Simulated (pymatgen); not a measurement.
# Which cubic lattice, and how large?

The plot shows the powder lines of a cubic crystal, for neutrons of 1.225 Å. The first eight lines stand at 2θ = 24.34°, 28.18°, 40.28°, 47.62°, 49.88°, 58.27°, 64.09° and 65.96°. What is the lattice, and how long is the edge of its cell?

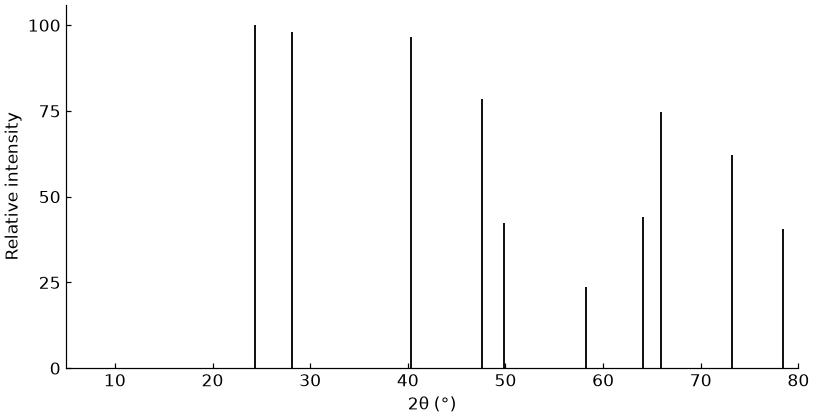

## Working

For a cubic cell sin² θ = λ²(h² + k² + l²)/(4a²), so the values of sin² θ stand to each other as sums of three squares. Divided by the first they become whole only when multiplied by 3:

```
2θ (°)   sin² θ  ratio to the first  × 3  hkl  a (Å)
 24.34  0.04444               1.000    3  111  5.032
 28.18  0.05927               1.334    4  200  5.032
 40.28  0.11855               2.668    8  220  5.031
 47.62  0.16298               3.667   11  311  5.032
 49.88  0.17780               4.001   12  222  5.032
 58.27  0.23704               5.334   16  400  5.032
 64.09  0.28152               6.335   19  331  5.032
 65.96  0.29631               6.667   20  420  5.032
```

The sums 3, 4, 8, 11, 12, 16, 19, 20 belong to indices that are all even or all odd ((111), (200), (220), (311), (222), (400), (331), (420)), which marks a face-centred lattice. Each line then gives a = λ√(h² + k² + l²)/(2 sin θ); the mean is 5.032 Å. The lines were computed for SmO (space group Fm3̄m) with a = 5.032 Å. Lines under 0.5 % of the strongest are left out.

Cost of the run (pymatgen, neutron powder pattern, SmO): 1.9 s of wall time on 1 thread of Arm Neoverse V1, shared host.
